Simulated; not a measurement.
# Phonon-limited resistivity of NiTe2 (P-3m1)

Wanted: the electron–phonon coupling λ, α²F(ω) and the phonon-limited resistivity of NiTe2 (P-3m1), on meshes from cheap to dear.

Calculated with an electronic-structure code; DFT PBEsol, scalar-relativistic, plane waves, PAW.

**Measured values to reproduce.**

“Topological Type-II Dirac Fermions Approaching the Fermi Level in a Transition Metal Dichalcogenide NiTe2” (2018, arxiv:1808.07610) reports for NiTe2, by low-temperature heat capacity (single crystal grown from Te solution): Sommerfeld coefficient γ (electronic specific heat coefficient) 5.71 mJ/(mol K²).

Most raw output is cut from this account.

## (1) Set-up

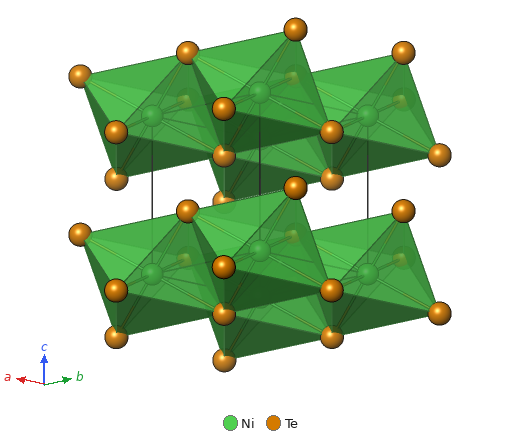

The starting structure, seen from a free direction (nickel green, tellurium orange). Some periodic images of atoms are drawn too.

## (2) Relaxing cell and atoms

Lattice constant and positions set the bands and the force constants, so the cell is relaxed first.

The input, input.yaml:

```yaml
crystal:
  lattice:
    - [3.861, 0.0, 0.0]
    - [-1.9305, 3.343724084, 0.0]
    - [0.0, 0.0, 5.297]
  atoms:
    - { symbol: Ni, position: [0.0, 0.0, 0.0] }
    - { symbol: Te, position: [0.3333333333, 0.6666666667, 0.25] }
    - { symbol: Te, position: [0.6666666667, 0.3333333333, 0.75] }
kpoints:
  mp_grid: { grid: [9, 9, 6] }
hamiltonian:
  xc: pbesol
scf:
  occupations: { method: gaussian, width: 0.1 }
output:
  forces: true
  stress: true
  eigenvalues: true
  write_density: true
  write_potential: true
  elf: true
  volumetric_format: npy
relax:
  adjacent_minimum: "off"
  f_tol: 0.005
  max_steps: 80
  cell: { stress_tol: 0.05 }
```

The run is started by

```bash
dft run input.yaml --threads 8 --pin off --max-ram 16384MiB --backend cpu --events-out ev --progress --plain --runs-dir out
```

Wall time 7.4 s (8 threads of Arm Neoverse V1, shared host); peak memory 0.54 GiB; 51 s of CPU time.

This run has no spin polarisation, although Ni can carry a moment.

Relaxation path:

```tsv
step	energy less that of the first step (eV)	largest force component (eV/Å)	pressure (GPa)	volume (Å³)
1	0.0000	0.2687	-3.23	68.38
2	-0.0091	0.0398	3.03	62.78
3	-0.0291	0.1403	-0.06	66.00
4	-0.0322	0.0356	0.02	65.51
5	-0.0324	0.0028	-0.03	65.42
6*	-0.0316	0.0028	-0.03	65.42
```

Relaxation steps marked * repeat the geometry before them on a plane-wave basis chosen anew for their cell, so energy and pressure can jump there.

The run keeps the 12 symmetry operations that it works with, so distortions that break them were not tested.

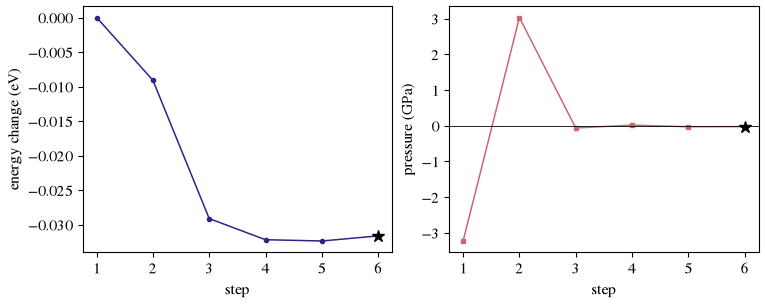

Energy and pressure along the relaxation. Stars mark steps on a basis chosen anew.

```tsv
conventional cell, symmetrised	before	after	change
a (Å)	3.861	3.837	-0.6 %
b (Å)	3.861	3.837	-0.6 %
c (Å)	5.297	5.131	-3.1 %
volume (Å³/atom)	22.79	21.81	-4.3 %
```

Final coordinates:

```cif
data_structure
_symmetry_space_group_name_H-M 'P 1'
_symmetry_Int_Tables_number 1
_cell_length_a 3.8369
_cell_length_b 3.8369
_cell_length_c 5.1314
_cell_angle_alpha 90.000
_cell_angle_beta 90.000
_cell_angle_gamma 120.000
_cell_volume 65.42
loop_
_atom_site_label
_atom_site_type_symbol
_atom_site_fract_x
_atom_site_fract_y
_atom_site_fract_z
_atom_site_occupancy
Ni1 Ni 0.00000 0.00000 0.00000 1
Te2 Te 0.33333 0.66667 0.25155 1
Te3 Te 0.66667 0.33333 0.74845 1
```

Numbers from this step:

* pressure: -0.02618 GPa
* volume per atom: 21.81 Å³
* metallic on mesh: yes
* gap on the k-mesh: 0 eV

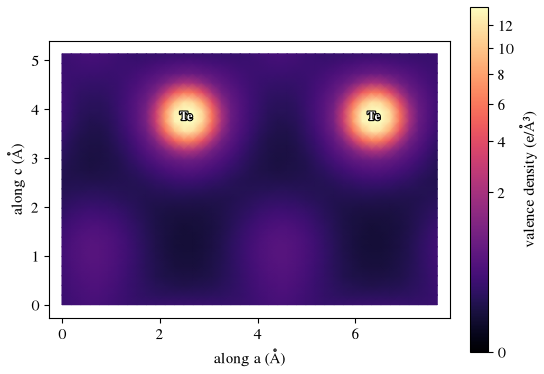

Valence density in the ac plane at fractional y = 0.333, with atoms of Te within 0.2 Å of it. It is the smooth field of the valence electrons, not physical close to the nuclei. The colour scale is stretched toward low values.

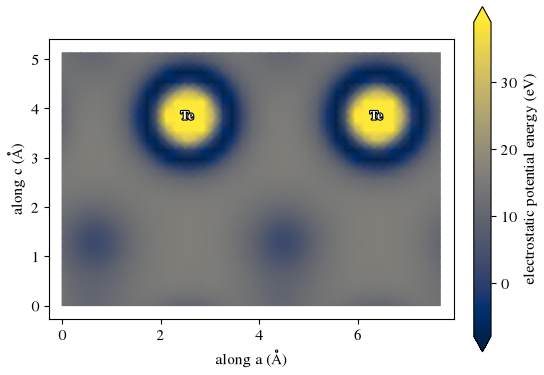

Electrostatic potential energy in the ac plane at fractional y = 0.333, with atoms of Te within 0.2 Å of it. With pseudopotentials it is smooth inside the atoms' cores, unlike the true potential.

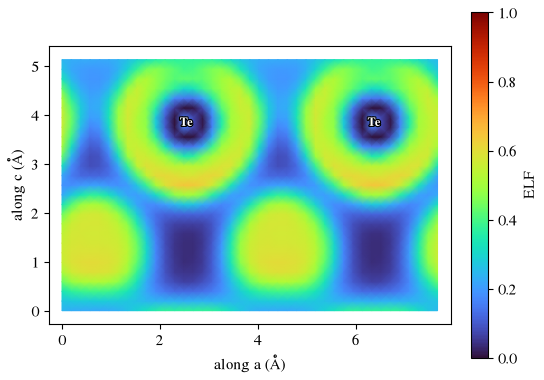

ELF in the ac plane at fractional y = 0.333, with atoms of Te within 0.2 Å of it. It is the smooth field of the valence electrons, not physical close to the nuclei.

The largest force is now 0.0028 eV/Å and the largest stress component 0.041 GPa.

## (3) Tight relaxation

Phonons are second derivatives about the minimum, so the remaining forces must be small: the thresholds are tightened.

The input, input.yaml:

```yaml
crystal:
  lattice:
    - [3.8368977316, 0.0, 0.0]
    - [-1.9184488658, 3.3228509073, 0.0]
    - [0.0, 0.0, 5.1313557108]
  atoms:
    - { symbol: Ni, position: [0.0, 0.0, 0.0] }
    - { symbol: Te, position: [0.3333333333, 0.6666666667, 0.2515535208] }
    - { symbol: Te, position: [0.6666666667, 0.3333333333, 0.7484464792] }
kpoints:
  mp_grid: { grid: [9, 9, 6] }
hamiltonian:
  xc: pbesol
scf:
  occupations: { method: methfessel_paxton, width: 0.2 }
output:
  forces: true
  stress: true
  eigenvalues: true
relax:
  adjacent_minimum: "off"
  f_tol: 0.001
  max_steps: 60
  cell: { stress_tol: 0.01 }
```

Wall time 5.9 s (8 threads); peak memory 0.52 GiB.

Little changed from the start: no atom moved by 0.005 Å and no cell edge by 0.1 %.

Numbers from this step:

- pressure: 1.73e-4 GPa
- volume per atom: 21.80 Å³

The largest force is now 1.5e-5 eV/Å and the largest stress component 2.1e-4 GPa, small enough for phonons.

## (4) Phonons by linear response: q 2×2×2, k 6×6×4

Before any scattering is computed, the phonons show whether the structure is a minimum.

The input, input.yaml:

```yaml
crystal:
  lattice:
    - [3.8360011794, 0.0, 0.0]
    - [-1.9180005897, 3.3220744703, 0.0]
    - [0.0, 0.0, 5.1331936517]
  atoms:
    - { symbol: Ni, position: [0.0, 0.0, 0.0] }
    - { symbol: Te, position: [0.3333333333, 0.6666666667, 0.2514715731] }
    - { symbol: Te, position: [0.6666666667, 0.3333333333, 0.7485284269] }
kpoints:
  mp_grid: { grid: [6, 6, 4] }
hamiltonian:
  xc: pbesol
scf:
  occupations: { method: methfessel_paxton, width: 0.2 }
output:
  eigenvalues: true
phonons:
  method: dfpt
  qmesh: [2, 2, 2]
  temperatures: { t_max: 1000, t_step: 50 }
  qpath:
    path:
      - [[0.0, 0.0, 0.0], [0.5, 0.0, 0.0], [0.33333333, 0.33333333, 0.0], [0.0, 0.0, 0.0], [0.0, 0.0, 0.5], [0.5, 0.0, 0.5], [0.33333333, 0.33333333, 0.5], [0.0, 0.0, 0.5]]
      - [[0.5, 0.0, 0.5], [0.5, 0.0, 0.0]]
      - [[0.33333333, 0.33333333, 0.5], [0.33333333, 0.33333333, 0.0]]
    npoints: 10
```

It took 32 s on 8 threads; peak memory 0.72 GiB; 4 min of CPU time.

Numbers from this step:

- zero point energy: 0.07543 eV/cell
- share of imaginary modes in the plain interpolation between solved wavevectors: 0
- highest frequency, solved or plainly interpolated: 227.4 cm⁻¹
- Debye temperature (second moment): 276 K

Solved on the 2×2×2 mesh alone; all other wavevectors are interpolated. The phonon branches at the labelled points (cm⁻¹):

```tsv
point	branch 1	branch 2	branch 3	branch 4	branch 5	branch 6	branch 7	branch 8	branch 9
Γ	0	0	0	98	98	158	208	227	227
M	80	83	95	102	113	140	197	215	223
K	90	90	95	111	111	132	196	219	219
Γ	0	0	0	98	98	158	208	227	227
A	34	34	68	103	103	138	200	222	222
L	68	70	78	95	133	148	200	222	226
H	76	93	93	117	117	136	198	222	222
A	34	34	68	103	103	138	200	222	222
jump to L	68	70	78	95	133	148	200	222	226
M	80	83	95	102	113	140	197	215	223
jump to H	76	93	93	117	117	136	198	222	222
K	90	90	95	111	111	132	196	219	219
```

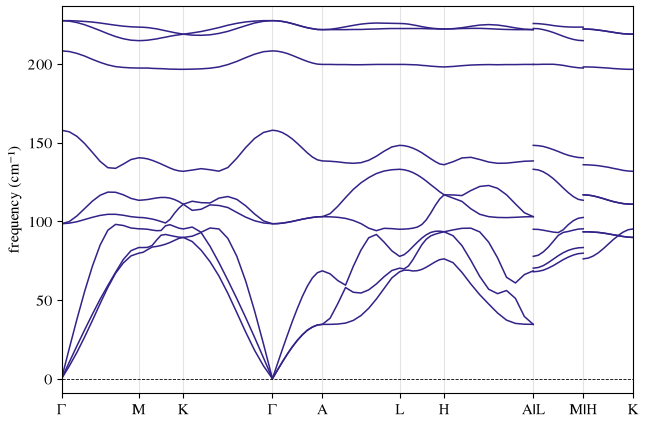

Phonon branches along the path.

Lowest modes at the softest wavevector of the mesh. Modes at q = (0.000, 0.000, 0.500), with each element's share of the kinetic energy:

```tsv
mode	frequency (cm⁻¹)	Ni %	Te %
1	34.5	17	83
2	34.5	17	83
3	68.5	17	83
4	102.9	0	100
5	102.9	0	100
6	138.3	0	100
```

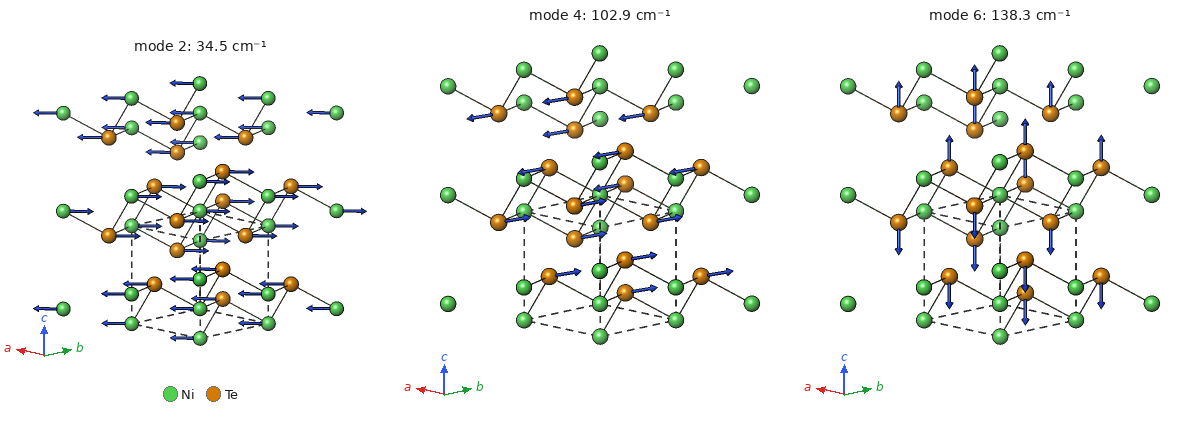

Displacement patterns of modes 2, 4 and 6 at q = (0.000, 0.000, 0.500); arrows are exaggerated. Bonds to atoms that aren't drawn are left out. 2×2×2 cells are drawn. Some periodic images of atoms are drawn too.

Among the solved wavevectors the lowest mode, translations apart, is 34.5 cm⁻¹, so these are real on this k mesh.

## (5) Coupling and resistivity: q 2×2×2, k 6×6×4, scattering 8×8×8

The cheapest meshes give a first estimate and the cost of a run.

Edit input.yaml of step 4 so:

```diff
@@ -27 +27,6 @@
     npoints: 10
+  electrical_resistivity:
+    mesh: [8, 8, 8]
+    temperatures: [20.0, 50.0, 80.0, 100.0, 150.0, 200.0, 273.0, 300.0, 400.0, 500.0, 600.0, 800.0]
+  superconductivity: { mesh: [8, 8, 8], eliashberg_equations: false }
+  electron_occupations: "off"
```

Wall time 57 s (8 threads); peak memory 0.85 GiB; 6.9 min of CPU time.

This step gave:

| Property | Result |
| --- | --- |
| resistivity at 300 K | 19.85 μΩ cm, mean of the axes |
| coupling constant λ | 0.4648 |
| density of states at the Fermi level | 0.8149 states/eV a spin and cell |
| log mean phonon energy ħω_log | 10.72 meV |
| transport coupling constant λ_tr | 0.4772, 0.4772, 0.4832 (xx, yy, zz) |
| Drude plasma energy | 5.139, 5.139, 5.444 eV (xx, yy, zz) |
| resistivity times mean free path | 12.91, 12.91, 11.89 × 10⁻¹⁶ Ω m² (xx, yy, zz) |
| second-moment phonon energy ħω₂ | 13.69 meV |

Some points of the scattering mesh along the symmetry lines, up to three branches each (those of largest λ), at most 39 rows; the frequencies are those of the scattering step, which can differ from the solved and plainly interpolated ones; single rows converge slowly. Mode couplings:

```tsv
q1	q2	q3	branch	ħω (meV)	λ_q	half width (meV)
0.375	0.25	0	1	10.8	0.136	0.0406
0.375	0.25	0	2	11.24	0.154	0.0499
0.375	0.25	0	4	12.78	0.0769	0.0322
0	0	0.25	1	3.03	0.201	0.00472
0	0	0.25	2	3.03	0.201	0.00472
0	0	0.25	4	12.47	0.0856	0.0341
0.375	0	0.5	1	6.68	0.123	0.014
0.375	0	0.5	2	7.75	0.106	0.0164
0.375	0	0.5	3	11.06	0.0846	0.0265
0	0	0.5	1	4.28	0.125	0.00585
0	0	0.5	2	4.28	0.125	0.00585
0	0	0.5	3	8.5	0.0278	0.00513
0.5	0	0	1	9.88	0.0839	0.021
0.5	0	0	2	10.32	0.0789	0.0215
0.5	0	0	3	11.81	0.0799	0.0285
```

Some states were left unconverged by the eigensolver. By its own test the run is not converged in the mesh. λ = 0.465 and 19.9 μΩ cm at 300 K. The run's own test puts 59 % between its two finest meshes on the component of the resistivity at 300 K that moves most, so it is not converged. By the run's own test λ moves by 27 % between its two finest scattering meshes.

## (6) Electron–phonon run: q 3×3×2, k 6×6×4, scattering 12×12×8

The next rung changes the q mesh, which sets the reach of the force constants and couplings; the scattering mesh, which samples the Fermi surface; the phonon self-energy between the q points, now taken in.

Edit input.yaml of step 5 so:

```diff
@@ -19,3 +19,3 @@
   method: dfpt
-  qmesh: [2, 2, 2]
+  qmesh: [3, 3, 2]
   temperatures: { t_max: 1000, t_step: 50 }
@@ -28,5 +28,4 @@
   electrical_resistivity:
-    mesh: [8, 8, 8]
+    mesh: [12, 12, 8]
     temperatures: [20.0, 50.0, 80.0, 100.0, 150.0, 200.0, 273.0, 300.0, 400.0, 500.0, 600.0, 800.0]
-  superconductivity: { mesh: [8, 8, 8], eliashberg_equations: false }
-  electron_occupations: "off"
+  superconductivity: { mesh: [12, 12, 8] }
```

It took 5.5 min on 8 threads; peak memory 4.2 GiB.

Numbers from this step:

| Item | Value |
| --- | --- |
| zero point energy | 0.07606 eV/cell |
| Debye temperature (second moment) | 277 K |
| resistivity at 300 K | 17.75 μΩ cm, mean of the axes |
| coupling constant λ | 0.4473 |
| density of states at the Fermi level | 0.8089 states/eV a spin and cell |
| log mean phonon energy ħω_log | 11.38 meV |
| transport coupling constant λ_tr | 0.4633, 0.4633, 0.4621 (xx, yy, zz) |
| Drude plasma energy | 5.402, 5.402, 5.504 eV (xx, yy, zz) |
| resistivity times mean free path | 12.64, 12.64, 11.39 × 10⁻¹⁶ Ω m² (xx, yy, zz) |
| second-moment phonon energy ħω₂ | 13.86 meV |

The Eliashberg function α²F has structure finer than the step of the table below, so its rows give means over 2 meV, whole bins alone (the curve runs from 0.11 to 28.0 meV). Peaks (meV: height): α²F 11.1: 0.502, 12.0: 0.486, 14.6: 0.350, 17.0: 0.287, 24.7: 0.422, 27.6: 0.468; α²F tr 11.1: 0.516, 12.0: 0.528, 14.6: 0.356, 17.0: 0.306, 24.7: 0.465, 27.6: 0.505.

The Eliashberg function α²F by phonon energy; means over each step:

```tsv
phonon energy (meV)	α²F	α²F tr
2	0.00276	0.00204
4	0.0150	0.0146
6	0.0475	0.0492
8	0.114	0.117
10	0.204	0.205
12	0.355	0.376
14	0.176	0.179
16	0.0768	0.0755
18	0.0978	0.102
20	0.00560	0.00424
22	0	0
24	0.0819	0.0930
26	0.0627	0.0729
```

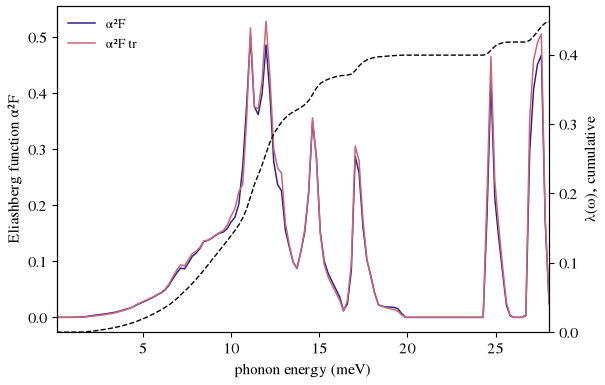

Eliashberg function α²F against phonon energy. The dashed line is the running λ.

The run reports squared frequencies that differ by up to 26 % between the solve mesh and the fine mesh. Some states were left unconverged by the eigensolver. By its own test the run is not converged in the mesh. λ = 0.447 and 17.8 μΩ cm at 300 K, against 0.465 and 19.9 in the run with q 2×2×2, k 6×6×4, scattering 8×8×8 (-3.8 % and -10.6 %). The run's own test puts 32 % between its two finest meshes on the component of the resistivity at 300 K that moves most, more than that change. By the run's own test λ moves by 18 % between its two finest scattering meshes.

## (7) Resistivity: q 3×3×2, k 9×9×6, scattering 12×12×8

The next rung changes the k mesh of the density and its response.

Edit input.yaml of step 6 so:

```diff
@@ -10,3 +10,3 @@
 kpoints:
-  mp_grid: { grid: [6, 6, 4] }
+  mp_grid: { grid: [9, 9, 6] }
 hamiltonian:
```

The mesh is denser.

The job ended after 8 min (8 threads; peak memory 4.3 GiB).

This step gave:

| Item | Value |
| --- | --- |
| zero point energy | 0.07592 eV/cell |
| highest frequency, solved or plainly interpolated | 226.1 cm⁻¹ |
| resistivity at 300 K | 17.67 μΩ cm, mean of the axes |
| coupling constant λ | 0.4462 |
| density of states at the Fermi level | 0.8041 states/eV a spin and cell |
| log mean phonon energy ħω_log | 11.41 meV |
| transport coupling constant λ_tr | 0.4601, 0.4601, 0.4626 (xx, yy, zz) |
| Drude plasma energy | 5.414, 5.414, 5.514 eV (xx, yy, zz) |
| resistivity times mean free path | 12.62, 12.62, 11.41 × 10⁻¹⁶ Ω m² (xx, yy, zz) |

(Part 1 of 2 ends here.)

[Logs are printed without paths, hosts, clocks, repeated set-up lines and the standing remarks that a program may print on its own settings, such as how far it seeks lower states.]

[Hosts, paths, dates, database ids (printed as entryN), source tags and the programs' standing remarks are cut or masked in the printed files.]
